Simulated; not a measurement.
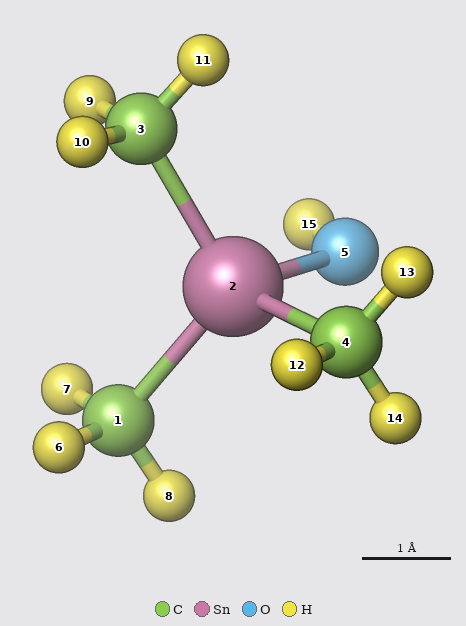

**Figure 1.** The structure as given in the input (ball-and-stick view, seen at a tilt; atoms are numbered from 1 in the order of the input). Sticks mark near contacts.

**Run report: C3H10OSn, molecular dynamics (part 1 of 3)**

C3H10OSn, SMILES [CH3][Sn]([CH3])([CH3])[OH], computed with RKS revPBE/def2-SVP.

The geometry comes from this level: PBE0-D4/def2-TZVP. Figures and captions count atoms from 1; the log counts them from 0 in places.

What the program printed:
```
Functional definition: revPBE
  name "revPBE"
  cite "Zhang & Yang, Phys. Rev. Lett. 80, 890 (1998) doi:10.1103/PhysRevLett.80.890"
  cite "Perdew, Burke & Ernzerhof, Phys. Rev. Lett. 77, 3865 (1996) doi:10.1103/PhysRevLett.77.3865"
  parameter kappa = 1.245
  parameter beta = 0.06672455060314922
  exchange = pbe_x(kappa = kappa, mu = beta*pi^2/3)
  correlation = pbe_c(beta = beta)
1488 factors; their error is unknown
mean field evaluation 1: about -11125.1943 eV, gradient 1.0e2 eV
mean field evaluation 2: about -11076.9895 eV, gradient 1.7e2 eV
mean field evaluation 4: about -11148.2624 eV, gradient 9.3e0 eV
mean field evaluation 8: about -11148.4511 eV, gradient 3.0e-1 eV
mean field evaluation 16: about -11148.4121 eV, gradient 4.9e-4 eV
mean field -11148.41214183 eV, -409.6965895472 hartree, gradient 7.1e-5 eV, S^2 0.000000; 0 other end points of the search recorded, 0 dependent functions left out
the calculation of the forces begins
reference -11148.41219589 eV, -409.6965915338 hartree; 29, 29 occupied and 103, 103 virtual orbitals, 1488 factors
md step     0: t =     0.00 fs  T =  1400.0 K  F+E_penalty+E_count = -11148.41214183 eV  E_kin = 2.714460 eV  (28 SCF iters)
these checks for a lower state are left out or cut short: starts, cluster_reference, orbital_swaps, neighbouring_geometries, increment
1488 factors; their error is unknown
mean field -11148.00547527 eV, -409.6816448265 hartree, gradient 2.7e-5 eV, S^2 0.000000; 0 other end points of the search recorded, 0 dependent functions left out
the calculation of the forces begins
reference -11148.00552948 eV, -409.6816468190 hartree; 29, 29 occupied and 103, 103 virtual orbitals, 1488 factors
md step     1: t =     1.00 fs  T =  1284.3 K  F+E_penalty+E_count = -11148.00547527 eV  E_kin = 2.490151 eV  (29 SCF iters)
[... from here on the SCF iterations and repeated set-up lines of each step are left out, up to the last step ...]
md step     2: t =     2.00 fs  T =  1012.6 K  F+E_penalty+E_count = -11147.50072939 eV  E_kin = 1.963257 eV  (29 SCF iters)
md step     3: t =     3.00 fs  T =   996.5 K  F+E_penalty+E_count = -11147.48006415 eV  E_kin = 1.932058 eV  (30 SCF iters)
md step     4: t =     4.00 fs  T =  1147.7 K  F+E_penalty+E_count = -11147.61130011 eV  E_kin = 2.225180 eV  (31 SCF iters)
md step     5: t =     5.00 fs  T =  1120.8 K  F+E_penalty+E_count = -11147.49181459 eV  E_kin = 2.173043 eV  (31 SCF iters)
md step     6: t =     6.00 fs  T =   998.8 K  F+E_penalty+E_count = -11147.20311610 eV  E_kin = 1.936499 eV  (31 SCF iters)
md step     7: t =     7.00 fs  T =   887.8 K  F+E_penalty+E_count = -11146.92402202 eV  E_kin = 1.721274 eV  (31 SCF iters)
md step     8: t =     8.00 fs  T =   767.1 K  F+E_penalty+E_count = -11146.66462979 eV  E_kin = 1.487331 eV  (31 SCF iters)
md step     9: t =     9.00 fs  T =   718.8 K  F+E_penalty+E_count = -11146.49433409 eV  E_kin = 1.393606 eV  (30 SCF iters)
md step    10: t =    10.00 fs  T =   861.9 K  F+E_penalty+E_count = -11146.85507418 eV  E_kin = 1.671053 eV  (30 SCF iters)
md step    11: t =    11.00 fs  T =  1158.5 K  F+E_penalty+E_count = -11147.47422549 eV  E_kin = 2.246251 eV  (30 SCF iters)
md step    12: t =    12.00 fs  T =  1197.3 K  F+E_penalty+E_count = -11147.39689534 eV  E_kin = 2.321468 eV  (30 SCF iters)
md step    13: t =    13.00 fs  T =   974.9 K  F+E_penalty+E_count = -11146.81133180 eV  E_kin = 1.890261 eV  (30 SCF iters)
md step    14: t =    14.00 fs  T =   873.9 K  F+E_penalty+E_count = -11146.67866402 eV  E_kin = 1.694339 eV  (31 SCF iters)
md step    15: t =    15.00 fs  T =  1064.2 K  F+E_penalty+E_count = -11147.05414562 eV  E_kin = 2.063469 eV  (30 SCF iters)
md step    16: t =    16.00 fs  T =  1168.0 K  F+E_penalty+E_count = -11147.30327862 eV  E_kin = 2.264641 eV  (31 SCF iters)
md step    17: t =    17.00 fs  T =  1209.7 K  F+E_penalty+E_count = -11147.24427732 eV  E_kin = 2.345406 eV  (31 SCF iters)
md step    18: t =    18.00 fs  T =  1109.8 K  F+E_penalty+E_count = -11147.04402929 eV  E_kin = 2.151775 eV  (30 SCF iters)
md step    19: t =    19.00 fs  T =   996.3 K  F+E_penalty+E_count = -11146.82518306 eV  E_kin = 1.931801 eV  (30 SCF iters)
md step    20: t =    20.00 fs  T =   987.5 K  F+E_penalty+E_count = -11146.64184720 eV  E_kin = 1.914685 eV  (30 SCF iters)
md step    21: t =    21.00 fs  T =  1138.4 K  F+E_penalty+E_count = -11146.81003622 eV  E_kin = 2.207298 eV  (31 SCF iters)
md step    22: t =    22.00 fs  T =  1358.7 K  F+E_penalty+E_count = -11147.41017313 eV  E_kin = 2.634440 eV  (30 SCF iters)
md step    23: t =    23.00 fs  T =  1417.5 K  F+E_penalty+E_count = -11147.53611439 eV  E_kin = 2.748388 eV  (31 SCF iters)
md step    24: t =    24.00 fs  T =  1217.4 K  F+E_penalty+E_count = -11147.16080364 eV  E_kin = 2.360493 eV  (29 SCF iters)
md step    25: t =    25.00 fs  T =  1035.3 K  F+E_penalty+E_count = -11146.79368499 eV  E_kin = 2.007339 eV  (31 SCF iters)
md step    26: t =    26.00 fs  T =  1024.2 K  F+E_penalty+E_count = -11146.64077351 eV  E_kin = 1.985915 eV  (31 SCF iters)
md step    27: t =    27.00 fs  T =  1010.3 K  F+E_penalty+E_count = -11146.69471677 eV  E_kin = 1.958874 eV  (32 SCF iters)
md step    28: t =    28.00 fs  T =  1063.7 K  F+E_penalty+E_count = -11146.79749367 eV  E_kin = 2.062493 eV  (31 SCF iters)
md step    29: t =    29.00 fs  T =  1153.2 K  F+E_penalty+E_count = -11146.79290603 eV  E_kin = 2.235931 eV  (32 SCF iters)
md step    30: t =    30.00 fs  T =   969.2 K  F+E_penalty+E_count = -11146.62138681 eV  E_kin = 1.879145 eV  (32 SCF iters)
md step    31: t =    31.00 fs  T =   863.0 K  F+E_penalty+E_count = -11146.25419780 eV  E_kin = 1.673251 eV  (31 SCF iters)
md step    32: t =    32.00 fs  T =   716.1 K  F+E_penalty+E_count = -11145.86615511 eV  E_kin = 1.388409 eV  (31 SCF iters)
md step    33: t =    33.00 fs  T =   821.8 K  F+E_penalty+E_count = -11146.11712546 eV  E_kin = 1.593482 eV  (30 SCF iters)
md step    34: t =    34.00 fs  T =  1078.4 K  F+E_penalty+E_count = -11146.56358177 eV  E_kin = 2.090845 eV  (31 SCF iters)
md step    35: t =    35.00 fs  T =   993.8 K  F+E_penalty+E_count = -11146.49197996 eV  E_kin = 1.926920 eV  (31 SCF iters)
md step    36: t =    36.00 fs  T =   816.0 K  F+E_penalty+E_count = -11146.21991327 eV  E_kin = 1.582114 eV  (31 SCF iters)
md step    37: t =    37.00 fs  T =   795.7 K  F+E_penalty+E_count = -11146.21445556 eV  E_kin = 1.542689 eV  (30 SCF iters)
md step    38: t =    38.00 fs  T =   952.4 K  F+E_penalty+E_count = -11146.44748898 eV  E_kin = 1.846653 eV  (31 SCF iters)
md step    39: t =    39.00 fs  T =  1037.1 K  F+E_penalty+E_count = -11146.67230648 eV  E_kin = 2.010767 eV  (31 SCF iters)
md step    40: t =    40.00 fs  T =  1172.5 K  F+E_penalty+E_count = -11146.68187079 eV  E_kin = 2.273363 eV  (31 SCF iters)
md step    41: t =    41.00 fs  T =  1097.6 K  F+E_penalty+E_count = -11146.58019028 eV  E_kin = 2.128168 eV  (30 SCF iters)
md step    42: t =    42.00 fs  T =  1009.2 K  F+E_penalty+E_count = -11146.45028598 eV  E_kin = 1.956672 eV  (31 SCF iters)
md step    43: t =    43.00 fs  T =   992.4 K  F+E_penalty+E_count = -11146.30218071 eV  E_kin = 1.924219 eV  (32 SCF iters)
md step    44: t =    44.00 fs  T =  1064.0 K  F+E_penalty+E_count = -11146.36862354 eV  E_kin = 2.062898 eV  (31 SCF iters)
md step    45: t =    45.00 fs  T =  1318.5 K  F+E_penalty+E_count = -11146.76073479 eV  E_kin = 2.556523 eV  (30 SCF iters)
md step    46: t =    46.00 fs  T =  1399.2 K  F+E_penalty+E_count = -11146.95027656 eV  E_kin = 2.713004 eV  (32 SCF iters)
md step    47: t =    47.00 fs  T =  1350.0 K  F+E_penalty+E_count = -11146.74260637 eV  E_kin = 2.617501 eV  (31 SCF iters)
md step    48: t =    48.00 fs  T =  1198.4 K  F+E_penalty+E_count = -11146.50107798 eV  E_kin = 2.323611 eV  (31 SCF iters)
md step    49: t =    49.00 fs  T =  1130.0 K  F+E_penalty+E_count = -11146.36908637 eV  E_kin = 2.191019 eV  (31 SCF iters)
these checks for a lower state are left out or cut short: starts, cluster_reference, orbital_swaps, neighbouring_geometries, increment
1488 factors; their error is unknown
mean field -11146.40851620 eV, -409.6229576632 hartree, gradient 1.2e-5 eV, S^2 0.000000; 0 other end points of the search recorded, 0 dependent functions left out
the calculation of the forces begins
reference -11146.40857141 eV, -409.6229596921 hartree; 29, 29 occupied and 103, 103 virtual orbitals, 1488 factors
1488 factors; their error is unknown
mean field evaluation 416: about -11135.3113 eV, gradient 6.8e1 eV
mean field -11146.40851620 eV, -409.6229576632 hartree, gradient 1.2e-5 eV, S^2 0.000000; 1 other end points of the search recorded, 0 dependent functions left out
the calculation of the forces begins
reference -11146.40857141 eV, -409.6229596921 hartree; 29, 29 occupied and 103, 103 virtual orbitals, 1488 factors
md step    50: t =    50.00 fs  T =  1230.8 K  F+E_penalty+E_count = -11146.40851620 eV  E_kin = 2.386489 eV  (30 SCF iters)
```

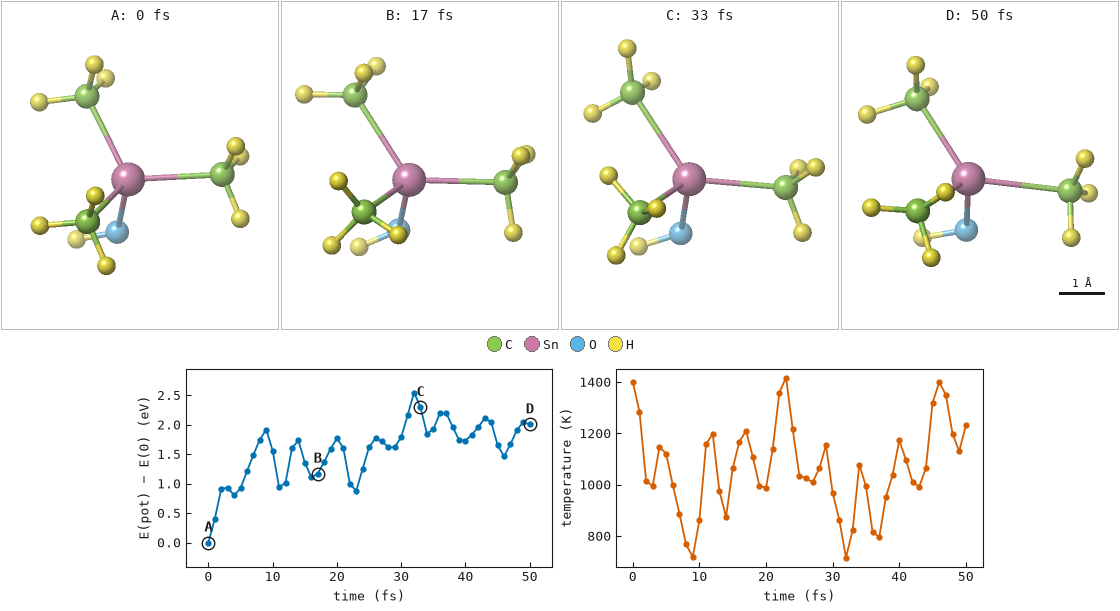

**Figure 2.** Frames of the molecular dynamics (ball-and-stick, seen at a tilt) above the curves, on which the letters mark them. The trajectory kept here has 51 frames over 50 fs. The temperature starts at 1400 K, ranges from 716 to 1417 K and averages 1050 K over the second half. The potential energy ends 2.004 eV above its first value. After an unweighted best fit of the last frame on the first, the root-mean-square displacement is 0.81 Å, and H8 has moved furthest (1.72 Å).

```
Total energy: -11146.40857141 eV, -409.6229596921 hartree
Atom 0 at    -2.035275     0.752644     0.502300 Å, force     1.903719     3.426532    -3.835746 eV/Å
Atom 1 at     0.148928     0.147509    -0.063628 Å, force     0.534777     1.222184    -1.164770 eV/Å
Atom 2 at     1.078180     0.406979     1.896783 Å, force     1.770920     1.886539     0.341339 eV/Å
Atom 3 at     0.516933    -1.548665    -1.587035 Å, force    -1.237897     0.468147     1.363669 eV/Å
Atom 4 at     1.297613     1.346669    -1.421549 Å, force    -0.547034     2.377309     1.763298 eV/Å
Atom 5 at    -2.368323     1.495570     1.201513 Å, force     0.283133     0.637410     1.042353 eV/Å
Atom 6 at    -2.626054     0.910351    -0.440444 Å, force     0.464532     0.536603     0.011596 eV/Å
Atom 7 at    -2.332703    -0.172234     0.652858 Å, force    -1.918590    -5.423943     2.004951 eV/Å
Atom 8 at     0.783370     1.498707     2.237637 Å, force     0.465932    -1.474840    -0.786820 eV/Å
Atom 9 at     0.613261    -0.213834     2.738395 Å, force     1.158865     0.033267    -0.841214 eV/Å
Atom 10 at     2.303929     0.467921     1.642332 Å, force    -2.951673    -0.650146     1.323415 eV/Å
Atom 11 at     0.137703    -2.442492    -0.989174 Å, force     0.740272     0.349300    -1.238783 eV/Å
Atom 12 at     1.481943    -1.512236    -2.133403 Å, force     0.309565    -0.297272     0.951461 eV/Å
Atom 13 at    -0.176861    -1.188875    -2.359407 Å, force    -0.702471    -0.346223    -0.094365 eV/Å
Atom 14 at     1.371491     2.349318    -1.091189 Å, force    -0.274049    -2.744866    -0.840383 eV/Å
Dipole moment:    -0.267415    -0.112953     0.333319 e Å
```

Trajectory as extended XYZ (Å, eV, eV/Å), 31 of the 51 frames kept, from step=0 to step=50:
```
15
Properties=species:S:1:pos:R:3:forces:R:3 step=0 time_fs=0.0 energy=-11148.41214 temperature=1400.0
C    -1.9008    0.8016    0.1018   -0.0017  -0.0507   0.0246
Sn    0.1123    0.1198   -0.1602   -0.2222  -0.2144   0.3286
C     1.1781    0.0497    1.6958   -0.0371  -0.0424   0.0064
C     0.2619   -1.6752   -1.2966   -0.0134   0.0080   0.0296
O     1.0387    1.4217   -1.3350    0.5118  -0.0505  -1.0216
H    -2.4757    0.0788    0.6832   -0.3314  -0.3765   0.3107
H    -1.9106    1.7575    0.6273   -0.0225   0.5138   0.2853
H    -2.3749    0.9291   -0.8718   -0.2703   0.0658  -0.5192
H     1.1287    1.0176    2.1966   -0.0201   0.5145   0.2844
H     0.7468   -0.7056    2.3551   -0.2145  -0.4038   0.3730
H     2.2234   -0.1987    1.5100    0.5655  -0.1409  -0.0858
H    -0.2095   -2.5080   -0.7731   -0.2486  -0.4555   0.2683
H     1.3125   -1.9115   -1.4668    0.5627  -0.1384  -0.0936
H    -0.2288   -1.5379   -2.2604   -0.2652   0.0623  -0.5199
H     1.0760    2.3103   -0.9767    0.0070   0.7087   0.3292
15
Properties=species:S:1:pos:R:3:forces:R:3 step=2 time_fs=2.0 energy=-11147.50073 temperature=1012.6
C    -1.8804    0.7842    0.1299    0.9509  -2.5007  -0.1267
Sn    0.1097    0.1183   -0.1629    0.4102  -0.4674   0.5923
C     1.1635    0.1012    1.7186    2.1044  -3.6850  -0.0427
C     0.2818   -1.6686   -1.3133   -1.3644   2.9297  -1.9662
O     1.0447    1.4123   -1.3266    0.5289   0.0970  -1.1162
H    -2.4916    0.1666    0.7463   -0.7162  -1.0066   0.9110
H    -1.8887    1.7279    0.4945    0.0905   3.7948   1.6420
H    -2.3007    0.8303   -0.8183   -1.2583   0.0122  -2.5194
H     1.0711    1.0303    2.2283    0.0797   1.3746   0.7959
H     0.6866   -0.7395    2.3690    0.6094   1.1256  -0.6859
H     2.3386   -0.2424    1.5684   -2.6485   1.0119   0.3709
H    -0.2396   -2.4176   -0.8699   -1.7871  -3.0139   2.0184
H     1.2431   -1.9721   -1.5426    2.8021  -0.7029  -0.3867
H    -0.2545   -1.5528   -2.2901    0.2193   0.3398   0.1996
H     1.0495    2.3171   -1.0088   -0.0210   0.6909   0.3136
15
Properties=species:S:1:pos:R:3:forces:R:3 step=3 time_fs=3.0 energy=-11147.48006 temperature=996.5
C    -1.8687    0.7728    0.1424    0.1694  -1.3054   0.4284
Sn    0.1084    0.1177   -0.1639    0.7895  -0.5378   0.7769
C     1.1597    0.1222    1.7295    2.2280  -3.9842   0.2095
C     0.2922   -1.6635   -1.3206   -1.6558   2.1247  -2.1116
O     1.0483    1.4072   -1.3236    0.5342   1.0558  -0.8827
H    -2.5118    0.2036    0.8034   -0.2899  -0.6272   0.4692
H    -1.8825    1.7666    0.4573    0.1458   2.4284   0.9600
H    -2.2794    0.7881   -0.8231   -1.1669  -0.1291  -2.0436
H     1.0496    1.0555    2.2514    0.1440   0.9525   0.6059
H     0.6597   -0.7486    2.3635    0.8232   1.5190  -0.8205
H     2.3703   -0.2549    1.6025   -3.1323   1.2793   0.3623
H    -0.2787   -2.4123   -0.8972   -1.3294  -2.3818   1.6700
H     1.2437   -2.0098   -1.5820    2.2706  -0.5968  -0.2171
H    -0.2659   -1.5527   -2.3079    0.5039   0.4258   0.5719
H     1.0410    2.3359   -1.0173   -0.0343  -0.2232   0.0215
15
Properties=species:S:1:pos:R:3:forces:R:3 step=5 time_fs=5.0 energy=-11147.49181 temperature=1120.8
C    -1.8516    0.7453    0.1693   -2.0282   2.2047   0.0879
Sn    0.1065    0.1155   -0.1668    1.4975  -0.5151   1.2461
C     1.1566    0.1532    1.7516    1.8900  -2.2896   0.7096
C     0.3090   -1.6455   -1.3370   -1.0889  -1.8911  -1.9943
O     1.0542    1.3972   -1.3168    0.5089   2.2894  -0.7351
H    -2.5525    0.2752    0.9345    0.7391   0.0695  -0.7931
H    -1.8661    1.8998    0.4033    0.1999  -1.6901  -0.2293
H    -2.2599    0.6997   -0.8783   -0.4365  -0.1313   0.5857
H     1.0199    1.1340    2.3046    0.3148  -0.7980  -0.3381
H     0.6286   -0.7190    2.3139    0.5935   1.2695  -0.2758
H     2.3469   -0.2582    1.6943   -2.9160   1.4418   0.0960
H    -0.3703   -2.4488   -0.9101    0.8447   0.2293   0.2082
H     1.3055   -2.1035   -1.6731   -0.8098   0.6602   0.8474
H    -0.2670   -1.5414   -2.3331    0.7016   0.5076   0.8432
H     1.0193    2.3624   -1.0397   -0.0105  -1.3569  -0.2585
```

The run behind this (15 atoms in its input) needed 78 s of wall time on 4 threads of Arm Neoverse V1. Launch command: `dft run in.yaml --threads 4 --pin off --events-out ev --progress --plain --max-ram 11315MiB`. The host was shared, and the program was a development build.
